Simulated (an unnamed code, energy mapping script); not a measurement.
# EuO in the rock-salt structure: exchange couplings from total energies, part 4 of 4

Wanted: the magnetic order of EuO in the rock-salt structure, its couplings and an estimate of its ordering temperature, by PBE+U (6 eV).

PBE with U = 6 eV on Eu f, ortho-atomic projectors; plane waves, U on orthogonalised atomic orbitals unless named otherwise, collinear spin, no spin–orbit coupling.

So far. Step 12 (Uncompensated ++− start in cell D (6 atoms)): The run ends ferrimagnetic, 12.54 meV a magnetic atom above the parallel order of its cell. Step 13 (Run 9 (parallel; cell E, 6 atoms)): The run ends ferromagnetic. For each magnetic atom its energy differs from the parallel run of the first cell by -0.39 meV, an error that one common reference would have brought in.

## Step 14: Run 10 (uncompensated ++−; cell E, 6 atoms)

This order reverses 6.67 of the 12 neighbours at 3.66 Å, 2.67 of the 6 neighbours at 5.18 Å and 8 of the 24 neighbours at 6.34 Å, counted for an average magnetic atom.

Input file input.yaml:

```yaml
crystal:
  lattice:
    - [0.0, -2.58989784, -2.58989784]
    - [-5.17979568, 0.0, 0.0]
    - [2.58989784, 5.17979568, -2.58989784]
  atoms:
    - { symbol: Eu, position: [0.666666667, 0.666666667, 0.333333333], spin: 7.0 }
    - { symbol: Eu, position: [0.333333333, 0.333333333, 0.666666667], spin: 7.0 }
    - { symbol: Eu, position: [0.0, 0.0, 0.0], spin: -7.0 }
    - { symbol: O, position: [0.666666667, 0.166666667, 0.333333333] }
    - { symbol: O, position: [0.333333333, 0.833333333, 0.666666667] }
    - { symbol: O, position: [0.0, 0.5, 0.0] }
magnetization:
  spin_polarized: true
kpoints:
  mp_grid: { grid: [7, 7, 7] }
hamiltonian:
  xc: pbe
  hubbard:
    sites:
      - { species: Eu, l: f, u_eff: 6.0 }
      - { site: 0, l: f, u_eff: 6.0, starting_ns: [{ spin: up, occupation_matrix: eu1_major }, { spin: down, occupation_matrix: eu1_minor }] }
      - { site: 1, l: f, u_eff: 6.0, starting_ns: [{ spin: up, occupation_matrix: eu1_major }, { spin: down, occupation_matrix: eu1_minor }] }
      - { site: 2, l: f, u_eff: 6.0, starting_ns: [{ spin: up, occupation_matrix: eu1_minor }, { spin: down, occupation_matrix: eu1_major }] }
    projectors: ortho-atomic
    occupation_matrices:
      eu1_major:
        matrix:
          - [0.99, 0.0, 0.0, 0.0, 0.0, 0.0, 0.0]
          - [0.0, 0.992, 0.0, 0.0, 0.0, 0.002, 0.0]
          - [0.0, 0.0, 0.992, 0.0, 0.0, 0.0, -0.002]
          - [0.0, 0.0, 0.0, 0.994, 0.0, 0.0, 0.0]
          - [0.0, 0.0, 0.0, 0.0, 0.987, 0.0, 0.0]
          - [0.0, 0.002, 0.0, 0.0, 0.0, 0.991, 0.0]
          - [0.0, 0.0, -0.002, 0.0, 0.0, 0.0, 0.991]
      eu1_minor:
        matrix:
          - [0.004, 0.0, 0.0, 0.0, 0.0, 0.0, 0.0]
          - [0.0, 0.003, 0.0, 0.0, 0.0, -0.001, 0.0]
          - [0.0, 0.0, 0.003, 0.0, 0.0, 0.0, 0.001]
          - [0.0, 0.0, 0.0, 0.002, 0.0, 0.0, 0.0]
          - [0.0, 0.0, 0.0, 0.0, 0.001, 0.0, 0.0]
          - [0.0, -0.001, 0.0, 0.0, 0.0, 0.003, 0.0]
          - [0.0, 0.0, 0.001, 0.0, 0.0, 0.0, 0.003]
scf:
  occupations: { method: fermi_dirac, width: 0.05 }
output:
  eigenvalues: true
```

On the command line:

```sh
$ dft run input.yaml --threads 4 --pin off --max-ram 8192MiB --backend cpu --events-out ev --progress --plain --runs-dir out
```

Numbers of over 12 decimals in the logs are rounded to 6 here.

Log:

```text
[...]
Crystal: 6 atoms, lattice volume = 104.232 Å³
Basis set: ecut = 420 eV, 2005 PW (Γ)
Bands: 54, of which v1, the nominal top of the filled ones, is band 35 counted from 1 (34 counted from 0)
Symmetry: 4 space group operations
k-points: 100 of 343
[...]
Starting moments: Σ|m| = 21 μB on 3 of 6 sites
[...]
k-point 1 ↑: bands = [... 31 lower, 11.6858, 11.7294, 11.7336, 11.8485, 12.1220, 12.1836, 12.1881, 14.0694, ... 15 higher]
  k-point 2 ↑: bands = [... 31 lower, 11.7238, 11.7398, 11.7827, 11.9031, 12.0116, 12.1009, 12.1296, 13.6431, ... 15 higher]
  k-point 99 ↓: bands = [... 31 lower, 15.4925, 16.1065, 16.5556, 16.9305, 17.3954, 17.6662, 18.6824, 18.9206, ... 15 higher]
Occupation matrices written to <dir>
[key lines of the parts left out:]
SCF converged after 15 iterations
Magnetization: 7.0000 μB (38.0000 up, 31.0000 down)
Free energy (F): -28009.529259 eV
Fermi energy:    12.684735 eV
```

Elapsed: 82 s, on 4 threads of Arm Neoverse N1, shared host; peak memory 1.2 GiB.

The run ends ferrimagnetic, 17.94 meV a magnetic atom above the parallel order of its cell.

## Step 15: Mapping onto a Heisenberg model

Each energy difference is a sum of couplings weighted by the pairs that the order reverses. A few near shells are fitted to the differences by least squares. Energies are those extrapolated to zero occupation width, not the free energies F.

The orders that converged (zero: parallel moments in the same cell):

| order | atoms | energy (meV a magnetic atom) | moments (μB) | moments kept as typed | opposed neighbours at 3.66, 5.18, 6.34 Å |
| --- | --- | --- | --- | --- | --- |
| parallel in cell A | 4 | 0.00 | 6.77 | yes | 0, 0, 0 |
| compensated +− in cell A | 4 | 19.30 | 6.76 | yes | 8, 0, 16 |
| parallel in cell B | 4 | 0.00 | 6.77 | yes | 0, 0, 0 |
| compensated +− in cell B | 4 | 18.43 | 6.76 | yes | 6, 6, 12 |
| parallel in cell C | 6 | 0.00 | 6.77 | yes | 0, 0, 0 |
| uncompensated ++− in cell C | 6 | 13.85 | 6.76 to 6.77 | yes | 5.33, 1.33, 16 |
| parallel in cell D | 6 | 0.00 | 6.77 | yes | 0, 0, 0 |
| uncompensated ++− in cell D | 6 | 12.54 | 6.76 | yes | 4, 4, 12 |
| parallel in cell E | 6 | 0.00 | 6.77 | yes | 0, 0, 0 |
| uncompensated ++− in cell E | 6 | 17.94 | 6.76 to 6.77 | yes | 6.67, 2.67, 8 |

The Heisenberg fit (each pair counts twice, positive J is ferromagnetic):

| pair | distance (Å) | neighbours | J (meV) |
| --- | --- | --- | --- |
| Eu–Eu | 3.66 | 12 | 1.19 |
| Eu–Eu | 5.18 | 6 | 0.336 |
| Eu–Eu | 6.34 | 24 | 0.00521 |
| Eu–Eu | 7.33 | 12 | 0.0116 |

Adding the shell at 8.19 Å gives 1.2, 0.33, 0.0037, 0.013 and 0.0072 meV and a mean-field temperature of 129 K, an exact solve that tests nothing.

In mean field these couplings order at 128 K, at q = 0 (the pattern repeats with the chemical cell).

## Step 16: Ordering temperature by Monte Carlo

Mean field ignores fluctuations and overstates the ordering temperature, so the model is also sampled. The heat capacity peaks where order sets in.

Classical unit spins with these couplings on 8×8×8 copies of a cell that holds the lowest order (512 spins), heat-bath sweeps, cooled from random directions, 831 sweeps to settle and 2493 measured at each temperature, averaged over 4 runs.

| T (K) | order along the lowest pattern | net moment | heat capacity (k_B a spin) |
| --- | --- | --- | --- |
| 15.4 | 0.95 | 0.95 | 1.08 |
| 26.4 | 0.91 | 0.91 | 1.08 |
| 42.8 | 0.85 | 0.85 | 1.14 |
| 53.7 | 0.81 | 0.81 | 1.26 |
| 64.7 | 0.75 | 0.75 | 1.39 |
| 81.1 | 0.65 | 0.65 | 1.75 |
| 92.0 | 0.55 | 0.55 | 1.90 |
| 103 | 0.40 | 0.40 | 2.23 |
| 114 | 0.21 | 0.21 | 1.05 |
| 130 | 0.12 | 0.12 | 0.37 |
| 141 | 0.10 | 0.10 | 0.25 |

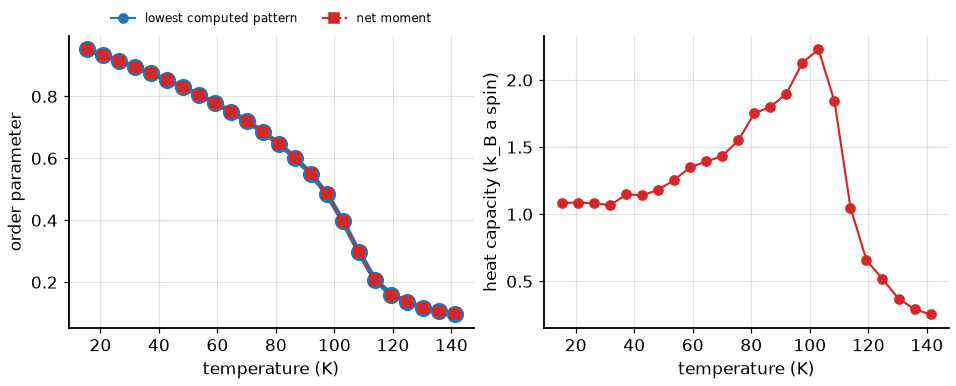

Order parameter and heat capacity against temperature.

The smoothed heat capacity peaks at 100 K.

## Step 17: Summary of results

| Property | Result |
| --- | --- |
| lowest order tried | parallel |
| largest fitted value, Eu–Eu at 3.66 Å | 1.19 meV |
| ordering temperature, mean field | 128 K |
| heat-capacity peak, Monte Carlo | 100 K |

Of the orders tried, EuO in the rock-salt structure prefers parallel moments under PBE+U (6 eV), and the heat capacity of the fitted model peaks near 100 K (Monte Carlo, classical spins). The largest fitted coupling is the Eu–Eu pair at 3.66 Å, ferromagnetic at 1.2 meV, across a ligand at about 90°. The orders also reverse pairs at 8.19 Å, which are not fitted, so the fitted values hold their part too. With 5 differences for 4 couplings the fit misses by 0.088 meV at most, a small part of the spread. In the fitted orders moments change by up to 0.22 % against the parallel run of the same cell, so their size stays put. Monte Carlo puts the peak at 0.78 of the mean-field temperature, since mean field leaves out fluctuations. In tests on simple cubic and body-centred models such peaks lay 5 to 6 % under the bulk value. The parallel order holds 7 μB a magnetic atom, spin 3.5; the common factor (S+1)/S would raise the classical 100 K to 129 K, a correction that often overshoots. The classical value and the one scaled by (S+1)/S differ by a factor of 1.3, so closeness of either to the measured temperature is partly a matter of convention. The cell was built from a prototype and relaxed; a distortion that needs a larger cell, or another structure that the compound may prefer, is not captured.

Computed beside measured:

| quantity | measured | PBE (U 6 eV) | PBE+U (6 eV), Monte Carlo | PBE+U (6 eV), Monte Carlo × (S+1)/S |
| --- | --- | --- | --- | --- |
| lattice constant a (Å) | 5.144 | 5.180 (+0.7 %) | - | - |
| ordering temperature (spin model) (K) | 69 | - | 100 (+45.5 %) | 129 (+87.1 %) |

Measured values from arxiv:0903.1632 (2009) and arxiv:1611.07465 (2016).

Verdict: The lattice constant a is off by +0.7 %. The ordering temperature is off by +45.5 % at PBE+U (6 eV), Monte Carlo: a clear miss. The grades are ours: good and fair within 0.7 and 1.5 % for the lattice constant a. For lattice constants the calculation has a static lattice, without zero-point motion or thermal expansion (measured at up to 300 K).

[Logs and program files are shortened in this print: banners, set-up blocks, solver, clock and traceback lines can be left out without a mark of their own.]

[Logs are printed without paths, hosts, clocks, repeated set-up lines and the standing remarks that a program may print on its own settings, such as how far it seeks lower states.]

[Hosts, paths, dates, database ids (printed as entryN), source tags and the programs' standing remarks are cut or masked in the printed files.]

[Where a cell is said to come from a database of computed structures, the database is the Materials Project.]
